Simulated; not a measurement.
# The vacancy V_C (site 2) in SiC (P6_3mc) at charge −1, part 2 of 2

How does the lattice of SiC (P6_3mc) respond to V_C (site 2) at charge −1, and which states lie at the filling edge? The model is a cell of 108 host atoms with 1 C taken out.

Plane-wave PAW DFT, r2SCAN; relaxation and single points of a defect supercell at fixed charge in a uniform background.

So far: Set-up; Relaxation, r2SCAN.

**2. Relaxation, r2SCAN (continued)**

Level of this step: plane-wave PAW DFT, r2SCAN; relaxation of all atoms of a defect supercell at fixed charge in a uniform background; PAW set soft_1.

Relaxation path:

```csv
step,energy less that of the first step (eV),largest force component (eV/Å)
1,0.0000,2.2177
2,-2.6639,1.1508
3,-3.3650,1.1278
4,-3.5663,0.6256
5,-3.6551,0.3611
6,-3.5717,0.7125
7,-3.6833,0.2695
8,-3.7034,0.3687
9,-3.7457,0.4604
10,-3.7908,0.2811
11,-3.7930,0.5473
12,-3.8226,0.0817
13,-3.8255,0.0540
14,-3.8272,0.0645
15,-3.8287,0.0552
16,-3.8306,0.0482
17,-3.8320,0.0514
18,-3.8322,0.0429
19,-3.8325,0.0277
20,-3.8326,0.0112
```

Relaxation step 6 was tried and not accepted.

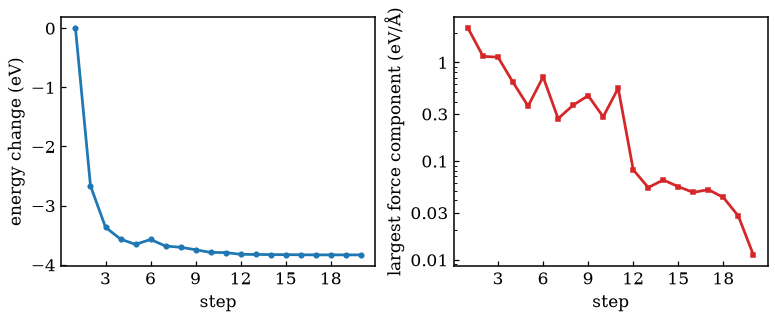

Energy and largest force along the relaxation.

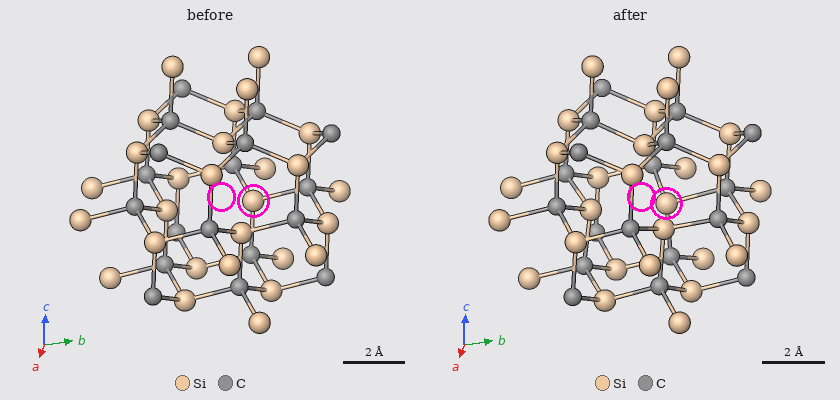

Before and after: the atoms that start within 5 Å of the centre. Si62, which moves most, is ringed if it is among them. A ring with no atom in it marks the empty centre.

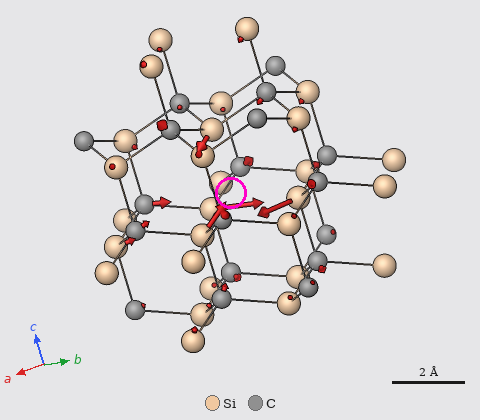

Displacements in the relaxation from the typed sites near the centre, exaggerated, the mean shift taken out; the longest in the cell stands for 0.25 Å. A ring marks the centre wherever it is empty.

The atoms that moved most (Å, from the sites as typed, ahead of the random displacement, the mean shift of all atoms taken out):

```csv
atom,dx,dy,dz,length
Si62,0.133,-0.208,-0.055,0.253
Si50,-0.205,0.115,-0.033,0.237
Si98,-0.128,0.046,0.109,0.175
Si101,0.105,0.045,-0.053,0.126
C92,-0.085,0.069,-0.014,0.111
C106,0.061,0.042,0.056,0.093
C56,-0.072,-0.035,0.005,0.080
Si86,-0.059,0.029,0.007,0.066
```

The largest force component ends at 0.0112 eV/Å, within the tolerance of 0.02 eV/Å. The energy fell by 3.83 eV, counted from the randomly displaced start.

The atoms nearest to the centre after the run:

```csv
atom,distance (Å)
Si62,1.705
Si98,1.767
Si50,1.803
Si101,1.843
C92,2.978
C80,3.017
C105,3.029
C32,3.034
C71,3.050
C59,3.076
C68,3.087
```

**3. Single point**

Defect states can disperse in a cell of this size, so the energy is taken again at a 2×2×2 shifted mesh, on the relaxed structure. This run also reports how far each state near the gap is spread, and the spin density at the nuclei.

The sampling is now a 2×2×2 shifted mesh.

Input file qm1_M1.point/input.yaml:

```yaml
crystal:
  checkpoint: "../qm1_M1.relax.run"
  host: checkpoint
total_charge: -1
basis:
  ecutwfc: 500
  xc_grid: 2
hamiltonian:
  xc: r2scan
  pseudopotentials: { kind: paw, paw: { folder: soft_1 } }
kpoints:
  mp_grid: { grid: [2, 2, 2], shift: [0.5, 0.5, 0.5] }
magnetization:
  spin_polarized: true
  initial_magnetization: 1
  spin_locking: { lock_magnetization: hard }
scf:
  occupations: { method: fermi_dirac, width: 0.01 }
  max_iter: 80
output:
  forces: true
  eigenvalues: true
  charged_corrections:
    epsilon: [7.09, 7.09, 7.35]
    static_epsilon: [10.43, 10.43, 10.95]
    defect_position: [0.666667, 0.666667, 0.374367]
  eigenstates: { localisation: true }
  populations: true
  efg: {}
checkpoint:
  read: "../qm1_M1.relax.run"
  write: "../qm1_M1.point.run"
  compress: false
  write_wavefunctions: false
  write_every: 100000
```

The run is started by

```bash
$ dft run input.yaml --threads 8 --pin off --max-ram 15073MiB --backend cpu --events-out ev --progress --plain --runs-dir out
```

Numbers of over 12 decimals in the logs are rounded to 6 here.

Output:

```text
[...]
crystal.checkpoint: the structure is that of <dir>, a `relax` run, at its step 20: its result, under r2scan at a charge of -1 e; 107 atoms read, 0 with a starting moment; crystal.structure_sha256 for this input is
[...]
Crystal: 107 atoms, lattice volume = 1116.095 Å³
Basis set: ecut = 500 eV, 28399 PW (Γ), exchange–correlation on 144×144×240 points (8 copies of the dense FFT grid, shifted against one another)
Bands: 322, of which v1, the nominal top of the filled ones, is band 215 counted from 1 (214 counted from 0)
Symmetry: 1 space group operations
[...]
k-points: 4 of 8 (time reversal used)
[...]
Stability of the state it starts from, as read at its close in the collinear treatment: not read, because the mixer in use, unlike msr1, does not test its closes by its own steps (another_mixer); its run was given moments
Starting moments: Σ|m| = 1 μB on 107 of 107 sites; this step starts from the density that it was given
[...]
SCF iter  12: F=-47863.665180 eV  HF=-47863.665180 eV  |F-HF|=2.91e-11  |Δ(HF+E_count)|=   4.29e-9  Δρ=3.04e-7 (↑2.93e-7 ↓3.04e-7)  dr2=3.21e-9  dr2_τ=1.22e-11  dr2_m=1.12e-10  M=1.000 μB ∫|m|=1.185 μB  ethr=2.40e-12  ⟨swp⟩=3.5  Hψ=5616  notcnv=0
SCF 1 converged in 12 iterations: F = -47863.665180 eV  dr2 = 3.21e-9
[...]
this state was not tested for a lower state beside it, because the mixer in use, unlike msr1, does not test its closes by its own steps (another_mixer; see scf.mixing.algorithm and scf.lower_state_search)
SCF converged after 12 iterations
Magnetization: 1.0000 μB (215.0000 up, 214.0000 down)
Absolute magnetization: 1.1889 μB (∫|ρ↑−ρ↓|, with the PAW one-centre terms)
[...]
Per-site moments (μB) at R_I (Å): [(3.806219524306741e-5, 0.776756), (0.00415747, 0.764508), (0.000117501, 0.774574), [... 104 left out ...]
Free energy (F): -47863.665180 eV
[...]
Internal energy: -47863.665180 eV  (E = F + TS)
E sigma→0 (E₀):  -47863.665180 eV
Fermi energy:    11.521448 (↑ 11.584422, ↓ 11.376787) eV
[...]
--- Forces (eV/Å), atoms counted from 1 ---
  atom   1  Si     0.05142573    -0.02612844     0.03141152
  atom   2  Si     0.06589265    -0.04387054    -0.08318588
  [... 29 atoms left out ...]
  atom  32  C      0.05573978    -0.02148604    -0.01717679
  [... 17 atoms left out ...]
  atom  50  Si     0.03210634    -0.00261641    -0.10973010
  [... 8 atoms left out ...]
  atom  59  C      0.03617774     0.01610393     0.03506058
  [... 2 atoms left out ...]
  atom  62  Si    -0.10267481     0.03342759    -0.18203650
  [... 8 atoms left out ...]
  atom  71  C     -0.07746104     0.04575716     0.02049030
  [... 8 atoms left out ...]
  atom  80  C      0.13415930    -0.03301773     0.01080131
  [... 11 atoms left out ...]
  atom  92  C      0.04950624    -0.04444323    -0.01662083
  [... 5 atoms left out ...]
  atom  98  Si     0.12583323    -0.07874082    -0.13954865
  [... 2 atoms left out ...]
  atom 101  Si     0.00226227    -0.11829994     0.11465023
  [... 3 atoms left out ...]
  atom 105  C      0.07619685     0.00578562    -0.03685668
  [... 2 atoms left out ...]
  max |Σ_I F_I| component: 5.94e-2 eV/Å
--- PAW observables at the nuclei: V_zz in 10²¹ V/m², potentials from the cell's mean, atoms counted from 1 ---
  [... 62 lines on atoms farther from the defect left out ...]
  atom  32  C  V_zz =    +0.657309   η = 0.5623   by run symmetry: allowed
            electrostatic potential = -418.449149 V   contact ρ = 865.659573 e/Å³   contact ρ_s (e/Å³): all electrons -0.016150, valence -0.017481
  [... 34 lines on atoms farther from the defect left out ...]
  atom  50  Si V_zz =    +2.595934   η = 0.1836   by run symmetry: allowed
[...]
atom  59  C  V_zz =    +0.465216   η = 0.7763   by run symmetry: allowed
[...]
atom  62  Si V_zz =    +2.206153   η = 0.4511   by run symmetry: allowed
[...]
atom  71  C  V_zz =    +0.701811   η = 0.3324   by run symmetry: allowed
[...]
atom  80  C  V_zz =    +1.274398   η = 0.3211   by run symmetry: allowed
[...]
atom  92  C  V_zz =    +1.319232   η = 0.3207   by run symmetry: allowed
[...]
atom  98  Si V_zz =    +1.277224   η = 0.8543   by run symmetry: allowed
[...]
atom 101  Si V_zz =    -1.915832   η = 0.9606   by run symmetry: allowed
[...]
atom 105  C  V_zz =    +0.609806   η = 0.2748   by run symmetry: allowed
[...]
F Makov-Payne    = n/a  (the rows are of the electrons' constant alone; dft place-levels tells what screens the charge)
[...]
--- Band table (eV; the first three rows and the last of 8) ---
[...]
[... further k-points left out ...]
--- Löwdin populations: 107 sites ---
  site symbol       q [e]    m [muB]
     0     Si      2.9394     0.0002
     1     Si      2.9243     0.0063
  [... 29 atoms left out ...]
    31      C      4.9573    -0.0028
  [... 17 atoms left out ...]
    49     Si      3.2992     0.0844
  [... 8 atoms left out ...]
    58      C      4.9474     0.0289
  [... 2 atoms left out ...]
    61     Si      3.2839     0.0851
  [... 8 atoms left out ...]
    70      C      4.9417     0.0023
  [... 8 atoms left out ...]
    79      C      4.9459     0.0234
  [... 11 atoms left out ...]
    91      C      4.9380     0.0055
  [... 5 atoms left out ...]
    97     Si      3.3103     0.2401
  [... 2 atoms left out ...]
   100     Si      3.4161     0.2063
  [... 3 atoms left out ...]
   104      C      4.9497     0.0418
  [... 2 atoms left out ...]
  spilling = 0.010426 (of n_electrons = 429.000000)
```

It took 7.6 min on 8 threads of Arm Neoverse N1, shared host; peak memory 11 GiB.

Reading the cycles: dr2 is the Hartree energy of the density residual (eV), the measure of convergence; HF is the Harris–Foulkes estimate of the energy, which meets the free energy F at convergence.

Under r2SCAN at a 2×2×2 shifted mesh the largest force component on this structure is 0.18 eV/Å, so it isn't at rest in these settings.

From eigenstates.tsv, first k-point; energies on the run's zero. The participation number counts the atoms that a state is spread over, of 107; bands count from 0.

```csv
spin,band,energy (eV),occupation,participation,largest share on,share
down,208,8.626,1.00,70.6,C59,0.03
down,209,8.760,1.00,73.0,C107,0.03
down,210,8.845,1.00,72.4,C34,0.02
down,211,8.911,1.00,72.8,C95,0.03
down,212,9.007,1.00,78.9,C23,0.02
down,213,10.663,1.00,12.9,Si50,0.15
down,214,11.784,0.00,26.6,Si98,0.11
down,215,12.053,0.00,24.7,Si62,0.11
down,216,12.179,0.00,85.1,Si50,0.03
down,217,12.413,0.00,75.1,Si101,0.04
down,218,12.494,0.00,96.1,Si101,0.02
up,209,8.748,1.00,72.9,C107,0.03
up,210,8.837,1.00,72.4,C95,0.02
up,211,8.896,1.00,73.4,C95,0.03
up,212,8.996,1.00,78.5,C20,0.02
up,213,10.490,1.00,11.9,Si50,0.18
up,214,10.989,1.00,12.4,Si101,0.20
up,215,11.912,0.00,22.8,Si62,0.11
up,216,12.146,0.00,98.5,Si50,0.02
up,217,12.324,0.00,71.7,Si101,0.04
up,218,12.456,0.00,96.8,Si39,0.02
up,219,12.584,0.00,76.6,Si62,0.03
```

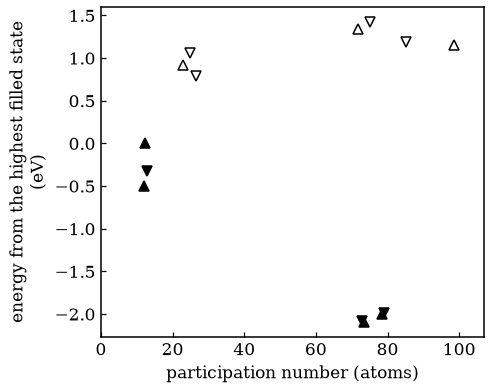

States next to the filling edge at the first k-point: energy against spread. Filled marks are occupied, open marks empty; triangles up and down are the spins.

Under r2SCAN at the first k-point of a 2×2×2 shifted mesh, the highest filled state is spin up, spread over 12 of 107 atoms, and the lowest empty one, 0.79 eV above it, is spin down, spread over 27 of 107 atoms.

Löwdin populations of the atoms near the centre, and their excess over far atoms of the same element, which can also hold differences between inequivalent host sites (the log counts sites from 0):

```csv
atom,distance from the centre (Å),electrons,excess
Si62,1.70,3.284,0.334
Si98,1.77,3.310,0.361
Si50,1.80,3.299,0.349
Si101,1.84,3.416,0.466
C92,2.98,4.938,-0.044
C80,3.02,4.946,-0.036
C105,3.03,4.950,-0.032
C32,3.03,4.957,-0.025
```

The largest moments in the atoms' spheres: Si98 0.06, Si101 0.04, C105 0.03, C59 0.02, C56 0.02, C8 0.02 μB.

Contact couplings A = (2/3) μ0 ge μB gN μN ρs / (2S h), for each element's most abundant magnetic isotope:

```csv
atom,isotope,distance from the centre (Å),contact spin density (e/Å³),A (MHz)
Si98,29Si,1.77,2.11,-277.8
Si101,29Si,1.84,1.77,-232.7
Si50,29Si,1.80,0.775,-102.1
C105,13C,3.03,0.315,52.5
Si62,29Si,1.70,0.318,-41.9
C80,13C,3.02,0.198,33.1
C59,13C,3.08,0.169,28.1
Si28,29Si,4.70,0.202,-26.6
Si51,29Si,4.74,0.146,-19.2
C8,13C,3.12,0.107,17.9
```

From the caveats of place-levels on the r2SCAN run of this state at a 2×2×2 shifted mesh, each cut to its opening words:

- charge −1 (1 μB): its sublattices stand up to 0.0242 Å off the host's, which by the two runs' forces adds about +0.01 eV to its energy against the host's, and moves the band [...]
- charge −1 (1 μB): flagged: stability check not made

**4. Summary of results**

| Quantity | Value |
| --- | --- |
| charge | −1 |
| total moment | 1.00 μB, locked in the input |
| energy gained in the first finished relaxation of this state as set up | 3.83 eV, from the randomly displaced start |
| largest displacement from the ideal sites | 0.25 Å |
| atoms nearest to the centre | Si 1.70, Si 1.77, Si 1.80, Si 1.84, C 2.98, C 3.02, C 3.03, C 3.03, C 3.05, C 3.08 Å |
| correction by place-levels, image charge and alignment (r2SCAN) | 0.24 eV |
| highest filled state at the first k-point | spin up, spread over 12 of 107 atoms |
| lowest empty state at the first k-point | 0.79 eV above it, spin down, spread over 27 of 107 atoms |

What this shows: At charge −1 the cell relaxes by 3.83 eV from its start (a figure that depends in part on that start) in its first finished relaxation; after the last one (r2SCAN) atoms stand up to 0.25 Å from the ideal sites; at the first k-point the highest filled state is spread over 12 of 107 atoms and the lowest empty one lies 0.79 eV above it. place-levels (r2SCAN) holds charge −1 at 1 μB, and puts (0/−1) at 2.32 eV and (−1/−2) at 2.36 eV above the valence top, with a gap of 2.37 eV. The energy fell by 3.833 eV from the randomly displaced start; against the sites as typed, Si62 ends farthest off, by 0.25 Å, once the mean shift is taken out. Against a neutral run at the same places, place-levels reads the difference in charge as narrow (1.38 Å where it is widest against the cell, wide from 1.39 Å); the carrier so read can be that of either run. Limits: r2SCAN makes the gap too small and tends to spread out bound carriers; force components of up to 0.18 eV/Å remain in a run at the final settings.

[Logs are printed without paths, hosts, clocks, repeated set-up lines and the standing remarks that a program may print on its own settings, such as how far it seeks lower states.]

[Hosts, paths, dates, database ids (printed as entryN), source tags and the programs' standing remarks are cut or masked in the printed files.]

[A defect's name tells the site on which it was built; relaxed atoms can leave that site.]

[For some hosts the program warned that the k-mesh of the response run may be too coarse for force constants and the static dielectric constant; such warnings are not shown here.]
